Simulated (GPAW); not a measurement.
## MoS2: optical spectrum from first principles

Aim: the dielectric function of MoS2, and the optical constants that follow from it.

Program: GPAW 26.7.0. Level of theory: DFT, LDA, plane-wave PAW (GPAW data sets), scalar-relativistic, RPA, optical limit. Results are calculated unless marked as measured.

### Step 1. The starting structure

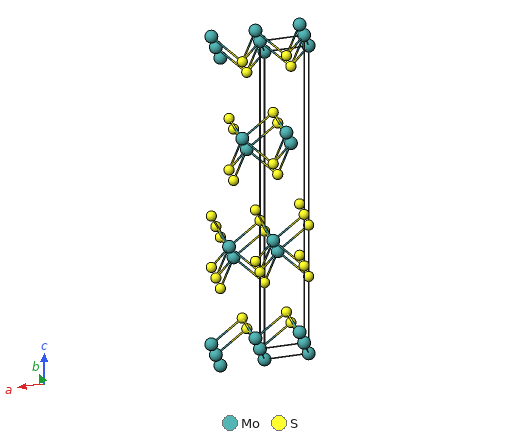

The starting structure, seen from a free direction (molybdenum teal, sulfur yellow). 2×2×1 cells are drawn. This picture shows the conventional cell, with its axes. Bonds to atoms that aren't drawn are left out. Some periodic images of atoms are drawn too.

As a file:

```
Mo S
1.0
     1.58000    0.91221    6.15000
    -1.58000    0.91221    6.15000
     0.00000   -1.82443    6.15000
Mo S
1 2
Direct
  0.00000 0.00000 0.00000
  0.41700 0.41700 0.41700
  0.25000 0.25000 0.25000
```

### Step 2. Ground state

The self-consistent density comes first; it also tells whether there is a gap, which decides the occupations and the need for a Drude term.

This step: DFT, LDA, plane-wave PAW (GPAW data sets), scalar-relativistic, ground state (GPAW 26.7.0).

File gs.py:

```python
from ase import Atoms
from ase.dft.bandgap import bandgap
from gpaw import GPAW, PW, FermiDirac

atoms = Atoms(['Mo', 'S', 'S'],
              cell=[[1.580000000000, 0.912213425300, 6.150000000000],
                    [-1.580000000000, 0.912213425300, 6.150000000000],
                    [0.000000000000, -1.824426850600, 6.150000000000]],
              scaled_positions=[[0.000000000000, 0.000000000000, 0.000000000000],
                                [0.417000000000, 0.417000000000, 0.417000000000],
                                [0.250000000000, 0.250000000000, 0.250000000000]],
              pbc=[True, True, True])
atoms.calc = GPAW(mode=PW(500), xc='LDA', kpts={'size': (8, 8, 8), 'gamma': True},
                  occupations=FermiDirac(0.05), maxiter=150, txt='gs.txt')
print('energy (eV)', atoms.get_potential_energy())
print('Fermi level (eV)', atoms.calc.get_fermi_level())
print('valence electrons', atoms.calc.get_number_of_electrons())
print('gap (eV)', bandgap(atoms.calc, output=None)[0])
print('direct gap (eV)', bandgap(atoms.calc, direct=True, output=None)[0])
atoms.calc.write('gs.gpw')
```

On the command line:

```bash
$ OMP_NUM_THREADS=1 python gs.py
```

Numbers of over 12 decimals in the logs are rounded to 6 here.

The program printed:

```text
__  _  _
 | _ |_)|_||  |
 |__||  | ||/\| - 26.7.0

Versions:
  Python: 3.12.14
  ASE:    3.29.0
  Numpy:  2.5.5
  Scipy:  1.18.1
  Libxc:  7.0.0

Input parameters:
  mode=PW(ecut=500.0),
  kpts=MonkhorstPack(size=(8, 8, 8), gamma=True),
  maxiter=150,
  occupations=Occupations(name='fermi-dirac', width=0.05, fixmagmom=False),
  xc=XC(name='LDA')

Diagonalizing LCAO Hamiltonian
Converting LCAO to pw mode

       S

       S

       Mo

Atoms  # Å, Bohr magnetons
|   | symbol |        x |         y |        z |    initial magnetic moments |
| 0 |     Mo | 0.000000 |  0.000000 | 0.000000 | ( 0.0000,  0.0000,  0.0000) |
| 1 |      S | 0.000000 | -0.000000 | 7.693650 | ( 0.0000,  0.0000,  0.0000) |
| 2 |      S | 0.000000 |  0.000000 | 4.612500 | ( 0.0000,  0.0000,  0.0000) |

Unit cell  # Å
| periodic |         x |         y |        z |  lengths |    angles |
|      yes |  1.580000 |  0.912213 | 6.150000 | 6.414907 | 28.517500 |
|      yes | -1.580000 |  0.912213 | 6.150000 | 6.414907 | 28.517500 |
|      yes |  0.000000 | -1.824427 | 6.150000 | 6.414907 | 28.517500 |

Number of symmetries: 6
Symmetry operations  # r_c * U_cc + t_c -> r_c
|   | kind |            matrix            |
| 0 |  E   |  1, 0, 0,  0, 1, 0,  0, 0, 1 |
| 1 |  σ   |  1, 0, 0,  0, 0, 1,  0, 1, 0 |
| 2 |  σ   |  0, 1, 0,  1, 0, 0,  0, 0, 1 |
| 3 |  C3  |  0, 1, 0,  0, 0, 1,  1, 0, 0 |
| 4 |  C3  |  0, 0, 1,  1, 0, 0,  0, 1, 0 |
| 5 |  σ   |  0, 0, 1,  0, 1, 0,  1, 0, 0 |

BZ-sampling:
  Number of BZ points: 512
  Number of IBZ points: 65

  Monkhorst-Pack size: [8, 8, 8]
  Monkhorst-Pack shift: [0.0625, 0.0625, 0.0625]

K-points  # in reciprocal-cell coordinates
|     |                                coordinates |     weight |
|   0 | (  0.00000000,   0.00000000,   0.00000000) | 0.00195312 |
|   1 | (  0.12500000,   0.00000000,  -0.12500000) | 0.01171875 |
|   2 | (  0.12500000,   0.00000000,   0.00000000) | 0.01171875 |
|   3 | (  0.12500000,   0.12500000,  -0.12500000) | 0.01171875 |
|   4 | (  0.12500000,   0.12500000,   0.00000000) | 0.01171875 |
|   5 | (  0.12500000,   0.12500000,   0.12500000) | 0.00390625 |
|   6 | (  0.25000000,  -0.12500000,  -0.12500000) | 0.01171875 |
|   7 | (  0.25000000,   0.00000000,  -0.25000000) | 0.01171875 |
|   8 | (  0.25000000,   0.00000000,  -0.12500000) | 0.02343750 |
|   9 | (  0.25000000,   0.00000000,   0.00000000) | 0.01171875 |
| ... |                                            |            |
|  64 | (  0.50000000,   0.50000000,   0.50000000) | 0.00195312 |

Plane wave coefficients: 1367
Cutoff: 500.0 eV

Spin-components: 1 (collinear spins)
Bands:           20
Projectors:      16
Spin-degeneracy: 2
Datatype:        complex128

Parallelization:
  kpt:    1
  domain: 1
  band:   1

Density:
  Valence electrons: 26.0
  Components: 1
  Grid points: [35 35 35]
  Charge: 0.0  # |e|

Potential:
  Grid points: [35 35 35]

species:
  Mo:
    name:    Molybdenum
    id:
    Z:       42.0
    valence: 14
    core:    28
    charge:  0.0  # [|e|]
    compensation charges:
      type: gauss
      rc: 0.38  # [Å]
      lmax: 2
    cutoffs:
      filter: 2.16  # [Å]
      core: 1.42  # [Å]
    projectors
    | kind |    occ | energy [eV] | rcut [Å] |
    |   4s |  2.000 |     -64.384 |    1.238 |
    |   5s |  1.000 |      -4.319 |    1.238 |
    |   4p |  6.000 |     -38.595 |    1.296 |
    |   5p |  0.000 |      -1.161 |    1.296 |
    |   4d |  5.000 |      -3.933 |    1.296 |
    |    d |        |      23.278 |    1.296 |

    Using partial waves for Mo as LCAO basis

  S:
    name:    Sulfur
    id:
    Z:       16.0
    valence: 6
    core:    10
    charge:  0.0  # [|e|]
    compensation charges:
      type: gauss
      rc: 0.24  # [Å]
      lmax: 2
    cutoffs:
      filter: 1.77  # [Å]
      core: 1.66  # [Å]
    projectors
    | kind |    occ | energy [eV] | rcut [Å] |
    |   3s |  2.000 |     -17.278 |    0.974 |
    |   3p |  4.000 |      -7.106 |    0.979 |
    |    s |        |       9.933 |    0.974 |
    |    p |        |      20.105 |    0.979 |
    |    d |        |       0.000 |    0.900 |

    Using partial waves for S as LCAO basis

Reference energy: -131668.980924  # eV

eigensolver:
  PPCG
  Converge bands: occupied
  niter=2

density mixing:
  MSR1-Mixer
  Pratt-step length: 0.05
  Maximum mixing coefficient: 0.75
  Old densities: 10
  SVD Regularization: 0.005
  Good broyden scale: 1.0
  Trust region scale: 1.0
  Backstep threshold: 4.0
  History deletion threshold: 6.0
  Fourier metric: weight=20.0, sigma=0.015

occupation numbers:
  Fermi-Dirac:
    width: 0.0500  # eV

poisson solver:
  ecut: 4000.0  # eV

xc functional:
  name: None

convergence criteria:
- Maximum [total energy] change in last 3 cyles: 0.0005 eV / valence electron
- Maximum integral of absolute [dens]ity change: 0.0001 electrons / valence electron
- Maximum integral of absolute [eigenst]ate change: 4e-08 eV^2 / valence electron
maximum number of iterations: 150

SCF iterations
|iter     |      energy | eigst |  dens |
|iter:   1||  -26.437141 | +0.38 |       |
|iter:   2||  -25.944132 | -1.36 | -1.00 |
|iter:   3||  -24.876400 | -1.01 | -1.06 |
|iter:   4||  -24.842481 | -2.22 | -1.54 |
|iter:   5||  -24.837093 | -3.10 | -1.87 |
|iter:   6||  -24.836528c| -3.89 | -2.55 |
|iter:   7||  -24.836444c| -4.69 | -2.96 |
|iter:   8||  -24.836416c| -5.32 | -3.32 |
|iter:   9||  -24.836411c| -6.17 | -3.65 |
|iter:  10||  -24.836411c| -7.79c| -4.44c|

Converged in 10 steps
SCF loop duration: 115.743 s (11.574 s/step)
Energy contributions relative to reference atoms: (reference = -131668.980924)

Energy contributions:
  Kinetic:           0.155699
  Coulomb:          -5.760666
  Zero:             -0.155212
  External:          0.000000
  Xc:              -19.076231
  Entropy:          -0.000002
  Spinorbit:         0.000000
  ----------------------------
  Free energy:     -24.836412
  Extrapolated:    -24.836411

dipole moment: (0.000000, 0.000000, -86.436849)  # |e|*Ang

Fermi level: 8.526
Eigenvalues  # (at kpt = [0.000, 0.000, 0.000])
| band index |      eig [eV] | occ [0-2] |
|          0 |       -53.363 |     2.000 |
|        ... |               |           |
|          5 |        -5.235 |     2.000 |
|          6 |         1.088 |     2.000 |
|          7 |         4.642 |     2.000 |
|          8 |         4.642 |     2.000 |
|          9 |         5.779 |     2.000 |
|         10 |         5.779 |     2.000 |
|         11 |         6.856 |     2.000 |
|         12 |         6.910 |     2.000 |
|         13 |        10.116 |     0.000 |
|         14 |        10.116 |     0.000 |
|         15 |        10.551 |     0.000 |
|         16 |        10.551 |     0.000 |
|         17 |        13.493 |     0.000 |
|         18 |        16.069 |     0.000 |
|         19 |        16.389 |     0.000 |

Gap: 0.950 eV
Transition (v -> c):
  (s=0, k=64, n=12, [0.50, 0.50, 0.50]) -> (s=0, k=8, n=13, [0.25, 0.00, -0.12])
Direct/indirect transitions are different
Direct gap: 2.003 eV
Transition at: (s=0, k=22, n=12, [0.38, 0.00, -0.38])

--- standard output ---
energy (eV) -24.836411
Fermi level (eV) 8.525918
valence electrons 26.0
gap (eV) 0.950131
direct gap (eV) 2.002859
```

The job ended after 2 min (1 thread of Arm Neoverse V1, shared host; peak memory 0.24 GiB).

Numbers from this step:

* energy: -24.84 eV
* Fermi energy: 8.526 eV
* gap on the k-mesh: 0.9501 eV
* direct gap on the mesh: 2.003 eV
* electrons: 26

There is a gap, 0.95 eV on this mesh (points off the mesh can give less), so no carriers' term is needed.

### Step 3. Bands for the response

At the fixed density, many empty bands are solved on the mesh of the response, since the spectrum sums over them.

This step: DFT, LDA, plane-wave PAW (GPAW data sets), scalar-relativistic, bands at fixed density (GPAW 26.7.0).

File nscf.py:

```python
from ase.dft.bandgap import bandgap
from gpaw import GPAW, FermiDirac

calc = GPAW('gs.gpw').fixed_density(kpts={'size': (11, 11, 11), 'gamma': True}, nbands=45, convergence={'bands': 39},
                                    occupations=FermiDirac(0.001), txt='nscf.txt')
print('gap (eV)', bandgap(calc, output=None)[0])
print('direct gap (eV)', bandgap(calc, direct=True, output=None)[0])
print('top band over the Fermi level (eV)', min(calc.get_eigenvalues(kpt=k)[38] for k in range(len(calc.get_ibz_k_points()))) - calc.get_fermi_level())
calc.write('full.gpw', mode='all')
```

On the command line:

```bash
$ OMP_NUM_THREADS=1 python nscf.py
```

The program printed:

```text
Diagonalizing LCAO Hamiltonian
Converting LCAO to pw mode
convergence criteria:
- Maximum integral of absolute [eigenst]ate change: 4e-08 eV^2 / valence electron
maximum number of iterations: 150

SCF iterations
|iter     |      energy | eigst |  dens |
|iter:   1||             | +3.36 |       |
|iter:   2||             | +2.00 |       |
|iter:   3||             | +1.10 |       |
|iter:   4||             | +0.20 |       |
|iter:   5||             | -0.65 |       |
|iter:   6||             | -1.47 |       |
|iter:   7||             | -2.27 |       |
|iter:   8||             | -3.11 |       |
|iter:   9||             | -3.93 |       |
|iter:  10||             | -4.77 |       |
|iter:  11||             | -5.58 |       |
|iter:  12||             | -6.42 |       |
|iter:  13||             | -7.11 |       |
|iter:  14||             | -7.61c|       |
SCF steps: 14
  __  _  _
 | _ |_)|_||  |
 |__||  | ||/\| - 26.7.0

Versions:
  Python: 3.12.14
  ASE:    3.29.0
  Numpy:  2.5.5
  Scipy:  1.18.1
  Libxc:  7.0.0

Input parameters:
  mode=PW(ecut=500.0),
  convergence={'bands': 39},
  gpts=array([35, 35, 35]),
  kpts=MonkhorstPack(size=(11, 11, 11), gamma=True),
  maxiter=150,
  nbands=45,
  occupations=Occupations(name='fermi-dirac', width=0.001, fixmagmom=False),
  parallel={},
  xc=XC(name='LDA')

--- standard output ---
gap (eV) 0.850876
direct gap (eV) 1.873385
top band over the Fermi level (eV) 24.883224
```

Wall time 12 min (1 thread); peak memory 0.4 GiB.

Read-outs, printed or worked out from the files:

* gap on the k-mesh: 0.8509 eV
* direct gap on the mesh: 1.873 eV

### Step 4. Dielectric function, RPA

Transitions between filled and empty bands, summed over the zone, give the optical response, so mesh, band count and broadening shape it.

The induced potential is part of this response.

This step: DFT, LDA, plane-wave PAW (GPAW data sets), scalar-relativistic, RPA, optical limit (GPAW 26.7.0).

File df.py:

```python
from gpaw.response.df import DielectricFunction

df = DielectricFunction('full.gpw', frequencies={'type': 'nonlinear', 'domega0': 0.03, 'omega2': 8},
                        ecut=50,
                        eta=0.15,
                        nbands=39,
                        txt='df.txt')
for direction in ['x', 'z']:
    df.get_dielectric_function(xc='RPA', direction=direction, filename=f'df_{direction}.csv')
```

On the command line:

```bash
$ OMP_NUM_THREADS=1 python df.py
```

The program printed:

```text
Using integrator: PointIntegrator
NonLinearFrequencyDescriptor(from 0.000 to 89.957 eV, 531 points)
Nonperiodic BCs:  [False False False]
Using integrator: PointIntegrator
NonLinearFrequencyDescriptor(from 0.000 to 89.957 eV, 531 points)
Nonperiodic BCs:  [False False False]

Calculating chi0 body with:
    Ground state adapter containing:
    Number of spins: 1
    Number of kpoints: 1331
    Number of irreducible kpoints: 146
    Number of completely occupied states: 13
    Number of partially occupied states: 13

    Linear response parametrization:
    q_c: [0.0, 0.0, 0.0]
    Number of frequency points: 531
    Planewave cutoff: 50.0
    Number of bands: 39
    Number of planewaves: 43
    Broadening (eta): 0.15

Integrating chi0 body.

Symmetries of q_c:
    Direct symmetries (Uq -> q): 6
    Indirect symmetries (TUq -> q): 6
In total 12 allowed symmetries.

146 groups of equivalent kpoints. 89.030804% reduction.

Integral kind: spectral function

Calculating chi0 optical extensions with:
    Ground state adapter containing:
    Number of spins: 1
    Number of kpoints: 1331
    Number of irreducible kpoints: 146
    Number of completely occupied states: 13
    Number of partially occupied states: 13

    Linear response parametrization:
    Number of frequency points: 531
    Planewave cutoff: 50.0
    Number of bands: 39
    Number of planewaves: 43
    Broadening (eta): 0.15
Integrating chi0 head and wings.

Symmetries of q_c:
    Direct symmetries (Uq -> q): 6
    Indirect symmetries (TUq -> q): 6
In total 12 allowed symmetries.

146 groups of equivalent kpoints. 89.030804% reduction.

Integral kind: spectral function wings
```

Elapsed: 1.7 min, on 1 thread; peak memory 0.32 GiB.

Read-outs, printed or worked out from the files:

| Item | Value |
| --- | --- |
| electronic dielectric constant ε∞, mean over x, y and z (by symmetry where fewer were run) | 11.31 |
| main peak of Im epsilon, first axis | 2.906 eV |

Some rows of df_x.csv (energy; Re and Im without local fields; Re and Im with them):

```text
0.000000, 14.755017, -0.000000, 13.913036, -0.000000
0.429336, 15.001407, 0.179716, 14.135220, 0.161721
0.878195, 15.888632, 0.450063, 14.930475, 0.400878
1.347938, 18.058989, 1.141021, 16.844371, 0.988968
1.840057, 21.475778, 7.680122, 20.137888, 6.360962
2.356191, 25.580488, 12.932308, 23.999004, 9.804157
2.898142, 9.439493, 22.645521, 12.416090, 23.057835
3.467895, 3.922553, 15.211017, 3.221251, 16.221819
4.067647, 2.805183, 13.486130, 1.898934, 13.503412
4.699832, -0.897883, 12.959600, -1.631809, 12.074823
5.367152, -2.110766, 8.726270, -2.478129, 8.050144
6.072622, -1.569093, 7.465926, -1.257025, 6.868241
6.819608, -2.274368, 5.713065, -2.235880, 5.647641
7.611886, -1.433818, 3.801120, -1.490028, 3.655163
8.453705, 0.005935, 2.256620, -0.338210, 2.224977
9.349861, 1.675268, 3.720745, 1.010533, 3.270418
10.305790, 0.181273, 5.009554, -0.000678, 3.998643
11.327680, -1.093405, 4.497619, -0.824889, 3.682029
12.422601, -1.499232, 3.155305, -1.037562, 2.574253
13.598673, -1.485019, 2.542239, -0.917431, 2.079698
```

The Im ε has structure finer than the step of the table below, so its rows give means over 1 eV, whole bins alone (the curve runs from 0 to 14.0 eV). Peaks (eV: height): E ∥ x 2.9: 23.1; E ∥ z 2.5: 5.25, 9.2: 6.06.

Values under the direct gap are tails of Lorentzian lines. Table of Im ε by photon energy; means over each step:

```csv
photon energy (eV),E ∥ x,E ∥ z
1,0.593,0.111
2,6.25,1.56
3,19.7,3.85
4,13.8,2.96
5,10.3,3.07
6,7.12,2.99
7,4.97,2.90
8,2.94,3.40
9,2.65,4.97
10,3.82,5.72
11,3.58,5.36
12,2.91,4.87
13,2.18,3.22
```

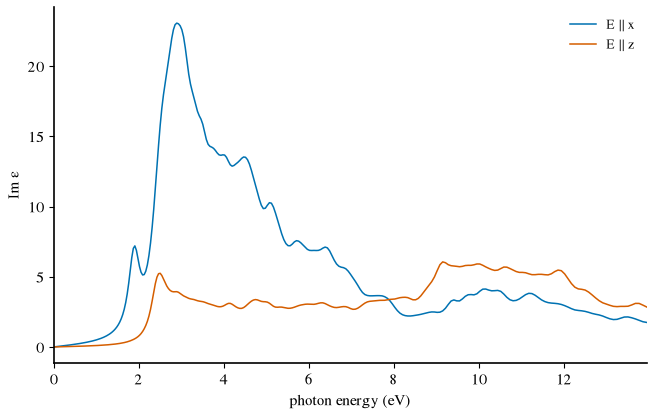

Im ε against photon energy.

The Re ε by photon energy:

```csv
photon energy (eV),E ∥ x,E ∥ z
0,13.9,6.09
1,15.3,6.39
2,17.7,8.11
3,9.05,5.06
4,2.32,4.67
5,-1.06,3.98
6,-1.36,4.00
7,-2.57,3.87
8,-1.69,4.09
9,0.476,4.97
10,0.642,2.12
11,-0.120,0.794
12,-1.07,-0.842
13,-1.05,-1.06
```

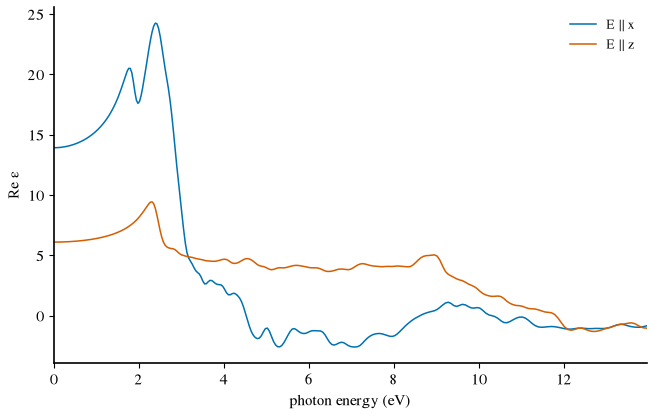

Re ε against photon energy.

Reflectivity at normal incidence against photon energy; read off at these points:

```csv
photon energy (eV),E ∥ x (%),E ∥ z (%)
0.00,33.3,17.9
0.50,33.7,18.1
1.00,35.1,18.8
1.50,38.3,20.1
2.00,39.5,23.2
2.39,46.5,28.2
2.50,48.2,27.1
3.00,51.3,21.0
3.50,47.1,18.9
4.00,44.7,18.1
4.50,46.8,18.0
4.70,48.3,19.0
5.00,44.5,17.8
5.27,47.6,16.5
5.50,42.8,16.4
6.00,40.9,17.3
6.50,44.4,16.4
7.00,45.6,16.0
7.15,46.1,16.7
7.50,39.0,18.2
8.00,40.8,18.6
8.50,23.7,18.8
9.00,18.0,25.0
9.50,20.5,26.4
10.00,24.1,28.0
10.50,29.9,27.7
11.00,26.8,28.9
11.50,33.2,30.0
12.00,34.1,35.8
12.10,34.6,36.8
12.50,34.2,35.4
13.00,35.0,34.0
13.50,31.7,29.5
```

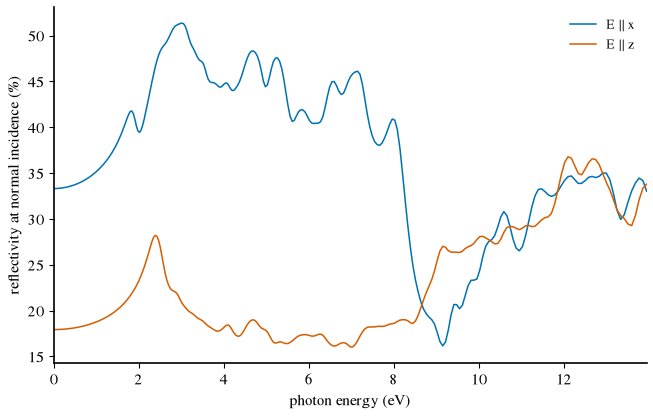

Reflectivity at normal incidence, plotted against photon energy.

Values under the direct gap are tails of Lorentzian lines. Im ε, E ∥ x against photon energy; read off at these points:

```csv
photon energy (eV),without local fields,with local fields
0.00,0,0
0.50,0.214,0.192
1.00,0.561,0.498
1.50,1.74,1.48
1.91,8.35,7.19
2.00,6.93,6.06
2.50,19.4,15.5
2.82,23.2,22.6
2.90,22.6,23.1
3.00,21.3,22.7
3.50,15.0,15.9
4.00,13.6,13.7
4.50,14.2,13.5
5.00,10.9,9.96
5.50,8.07,7.26
6.00,7.57,6.91
6.50,6.93,6.80
7.00,5.19,5.11
7.50,3.80,3.64
8.00,2.92,2.93
8.50,2.28,2.25
9.00,2.68,2.47
9.50,3.83,3.28
10.00,4.85,3.90
10.17,5.12,4.12
10.50,4.93,3.98
11.00,4.40,3.51
11.50,4.07,3.32
12.00,3.67,2.97
12.50,3.08,2.54
13.00,2.49,2.10
13.50,2.67,2.14
```

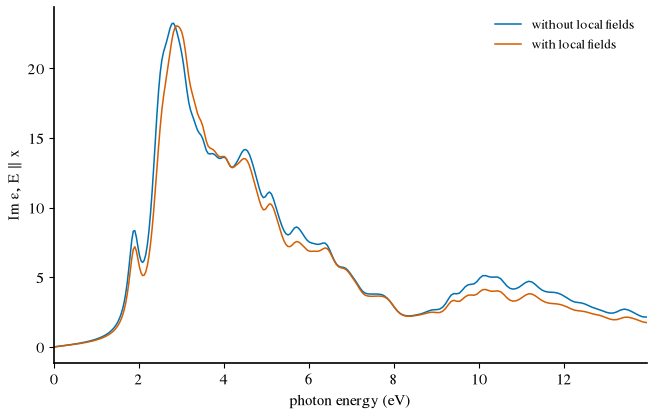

Im ε, E ∥ x against photon energy.

The loss function −Im 1/ε at q → 0 has structure finer than the step of the table below, so its rows give means over 1 eV, whole bins alone (the curve runs from 0 to 14.0 eV). Peaks (eV: height): E ∥ x 8.5: 0.440; E ∥ z 13.5: 0.329.

Values under the direct gap are tails of Lorentzian lines. Loss function −Im 1/ε at q → 0 against energy loss; means over each step:

```csv
energy loss (eV),E ∥ x,E ∥ z
1,0.00231,0.00262
2,0.0127,0.0188
3,0.0396,0.0912
4,0.0710,0.101
5,0.0961,0.116
6,0.135,0.121
7,0.169,0.120
8,0.301,0.120
9,0.367,0.111
10,0.256,0.153
11,0.274,0.182
12,0.307,0.201
13,0.387,0.286
```

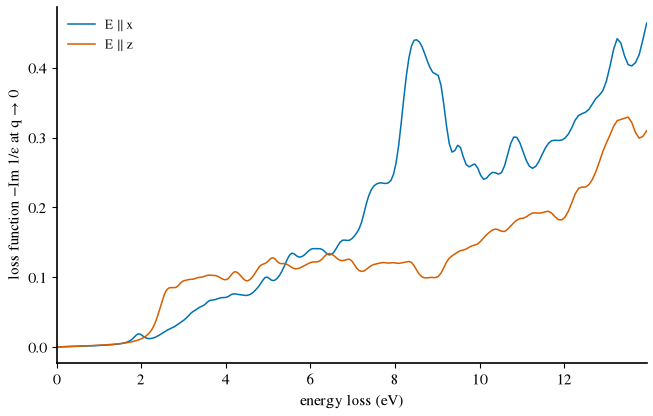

Loss function −Im 1/ε at q → 0, plotted against energy loss.

Optical constants at common wavelengths, from n + ik = √ε:

```csv
wavelength (nm),n x,k x,R (%) x,1/α x,n z,k z,R (%) z,1/α z
1064,3.99,0.085,35.9,1.0 µm,2.55,0.026,19.1,3.3 µm
800,4.29,0.202,38.8,315 nm,2.64,0.047,20.3,1.3 µm
633,4.29,0.783,40.0,64 nm,2.82,0.120,22.8,421 nm
532,4.95,0.901,45.3,47 nm,3.11,0.557,27.7,76 nm
405,3.89,2.833,51.3,11 nm,2.36,0.770,20.6,42 nm
248,2.12,2.354,44.5,8.4 nm,2.13,0.753,17.8,26 nm
193,1.66,2.136,43.0,7.2 nm,2.05,0.738,16.8,21 nm
```

Below the direct gap, k and the depth come from the tails of the Lorentzian lines, not from transitions.

Rows near the edge hang on the gap, which this functional as a rule makes too small, and phonon-assisted absorption is left out.

### Step 5. What came out

```yaml
electronic_dielectric_constant_eps_infinity_mean_over_x_y_and_z_by_symmetry_where_fewer_were_run_rpa: 11.3
main_peak_of_im_epsilon_first_axis: 2.91 eV
```

At this level (LDA, RPA) MoS2 has a mean ε∞ = 11.3 and n = 3.84 at 1550 nm (E ∥ x), and Im ε peaks at 2.9 eV (E ∥ x). On the mesh the gap is 0.85 eV and the least direct gap 1.87 eV, so on this mesh the band edges lie at different points. Local fields change the static value along x from 14.76 to 13.91 (-6 %). Distinct maxima of Im ε, read by a parabola through the highest points, lie at 1.91 eV (7.2), 2.91 eV (23) and 10.14 eV (4.1) for E ∥ x. The static values by axis are 13.91 (x), 6.09 (z). Excitons and phonon-assisted transitions are missing; LDA gaps are as a rule too small, which pulls the onset down and ε∞ up. The sum runs over mesh points, so small or evenly spaced maxima can still be ripples of the mesh. In this version of GPAW the matrix elements of the optical limit are incomplete, which can lower ε − 1 by up to a tenth where first-row anions or d states rule, and shift it by more in d metals. Besides steps told in other documents, this task had 1 step that ran out of time; those not told in a step above aren't shown.

[Machine, clock and banner lines and Python warnings are left out of the logs.]

[Logs are printed without paths, hosts, clocks, repeated set-up lines and the standing remarks that a program may print on its own settings, such as how far it seeks lower states.]

[Hosts, paths, dates, database ids (printed as entryN), source tags and the programs' standing remarks are cut or masked in the printed files.]
